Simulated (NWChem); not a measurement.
# H2CO (formaldehyde) at SVWN5/aug-pcseg-1

What is the vertical ionisation energy of H2CO (formaldehyde) at SVWN5/aug-pcseg-1? 

Program for the calculation: NWChem 7.3.0.

2 further runs of the same task are left out: 2 set aside as unsound or not needed.

**Measured values to compare with.**

NIST CCCBDB quotes, for the gas: vertical ionisation energy 10.88 eV; dipole moment 2.33 D.

The results are compared with them further down.

### Step 1. Starting point

H2CO has 4 atoms, charge 0, and is taken as a singlet. SMILES: `C=O`. Geometry: relaxed at PBE0-D4/def2-TZVP.

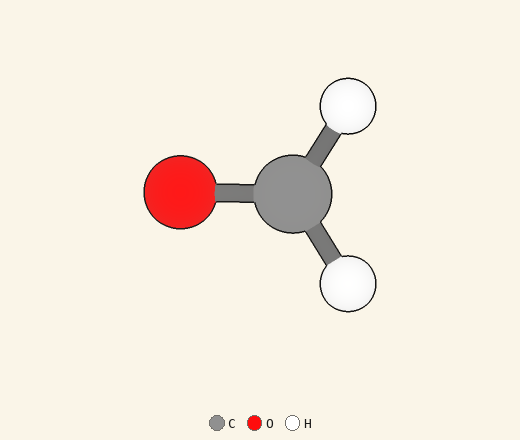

The structure, seen from a chosen angle (carbon grey, oxygen red, hydrogen white).

### Step 2. The energy at SVWN5/aug-pcseg-1

Contents of ch2o.nw:

```
echo
start ch2o
memory 2200 mb
charge 0

geometry units au noautosym nocenter noautoz
  C  -0.00529123 -0.00415740 -0.00623610
  O   1.30769048  1.02876690  1.51423754
  H  -1.02952279  1.05767971 -1.49382850
  H  -0.27268748 -2.08228922 -0.01417295
end

basis spherical bse
  * library aug-pcseg-1
end

dft
  xc slater vwn_5
  grid fine
  convergence energy 1e-08
  iterations 100
  mulliken
  noprint "final vectors analysis"
end

task dft
```

Started as:

```console
$ nwchem ch2o.nw > ch2o.out
```

What it wrote:

```text
[...]
          Wavefunction type:  closed shell.
          No. of atoms     :     4
          No. of electrons :    16
[...]
          Charge           :     0
          Spin multiplicity:     1
[...]
          AO basis - number of functions:    64
[...]
              XC Information
              --------------
                        Slater Exchange Functional  1.000 local
                      VWN V Correlation Functional  1.000 local
[...]
 d= 0,ls=0.0,diis     1   -113.4801266339 -1.45D+02  3.03D-02  9.13D-01     0.5
[...]
 d= 0,ls=0.0,diis     8   -113.5770441317  6.17D-09  2.29D-06  7.80D-08     2.7
         Total DFT energy =     -113.577044131732
      One electron energy =     -217.594498984887
           Coulomb energy =       86.313105395869
    Exchange-Corr. energy =      -13.753723753159
 Nuclear repulsion energy =       31.458073210445
[...]
      Total Density - Mulliken Population Analysis
     ---------------------------------------------
    Atom       Charge   Shell Charges
 -----------   ------   -------------------------------------------------------
    1 C    6     5.78   1.99  0.76  0.47  0.06  2.04  0.42  0.00  0.07 -0.03
    2 O    8     8.62   1.99  0.91  0.95  0.12  2.89  1.58  0.11  0.02  0.04
    3 H    1     0.80   0.75  0.08 -0.01  0.01 -0.03
    4 H    1     0.80   0.75  0.08 -0.01  0.01 -0.03
[...]
```

It took 3.3 s on 1 thread of Intel Xeon Platinum 8259CL at 2.50GHz (Skylake/Cascade Lake), shared host; peak memory 0.11 GiB.

### Step 3. The doublet cation

Contents of test.nw:

```
start test
title "CH2O"
memory stack 880 mb heap 220 mb global 1100 mb
charge 1
geometry noautosym nocenter noautoz
 C     -0.002800    -0.002200    -0.003300
 O      0.692000     0.544400     0.801300
 H     -0.544800     0.559700    -0.790500
 H     -0.144300    -1.101900    -0.007500
end
basis spherical bse
 * library aug-pcseg-1
end
dft
 xc slater vwn_5
 mult 2
 grid fine
 convergence energy 1e-08
 maxiter 100
 mulliken
 noprint "final vectors analysis"
end
task dft energy
```

Started as:

```console
$ nwchem test.nw > test.out
```

What it wrote:

```text
[...]
          Wavefunction type:  spin polarized.
          No. of atoms     :     4
          No. of electrons :    15
[...]
          Charge           :     1
          Spin multiplicity:     2
[...]
          AO basis - number of functions:    64
[...]
              XC Information
              --------------
                        Slater Exchange Functional  1.000 local
                      VWN V Correlation Functional  1.000 local
[...]
 d= 0,ls=0.0,diis     1   -112.8438835760 -1.44D+02  2.92D-02  7.50D-01     0.7
[...]
 d= 0,ls=0.0,diis    11   -113.1757301130 -5.11D-09  5.70D-07  1.97D-09     4.9
[...]
         Total DFT energy =     -113.175730112950
      One electron energy =     -211.674143153541
           Coulomb energy =       80.424673032149
    Exchange-Corr. energy =      -13.384335456590
 Nuclear repulsion energy =       31.458075465033
[...]
      Total Density - Mulliken Population Analysis
     ---------------------------------------------
    Atom       Charge   Shell Charges
 -----------   ------   -------------------------------------------------------
    1 C    6     5.61   1.99  0.79  0.50  0.07  2.02  0.26 -0.01  0.06 -0.08
    2 O    8     8.26   1.99  0.96  0.97  0.09  2.76  1.32  0.07  0.03  0.06
    3 H    1     0.57   0.65 -0.06 -0.01  0.02 -0.03
    4 H    1     0.57   0.65 -0.06 -0.01  0.02 -0.03
[...]
      <S2> =      0.7538 (Exact =     0.7500)
[...]
```

Run time: 5.7 s. Hardware: 1 thread of Intel Xeon Platinum 8259CL at 2.50GHz (Skylake/Cascade Lake), shared host; peak memory 0.11 GiB.

### Step 4. What came out

Level: SVWN5/aug-pcseg-1.

```
                                          quantity          value
                        singlet H2CO: total energy  -113.57704 Eh
                       singlet H2CO: dipole moment         2.26 D
                      doublet cation: total energy  -113.17573 Eh
                              doublet cation: ⟨S²⟩          0.754
vertical ionisation energy (to the doublet cation)      10.920 eV
```

In words: The vertical ionisation energy comes to 10.92 eV (252 kcal/mol). The measured vertical value is 10.88 eV (NIST CCCBDB): this level is 0.04 eV (0.4 %) too high. Mulliken charges (singlet H2CO) run from -0.62 on O2 to +0.22 on C1; in a basis this large or diffuse they mean little. At SVWN5/aug-pcseg-1: Experiment gives 2.33 D for the dipole moment (NIST CCCBDB), so the computed value is 0.07 D (3 %) too low. Mulliken charges (doublet cation) run from -0.26 on O2 to +0.43 on H3; in a basis this large or diffuse they mean little.
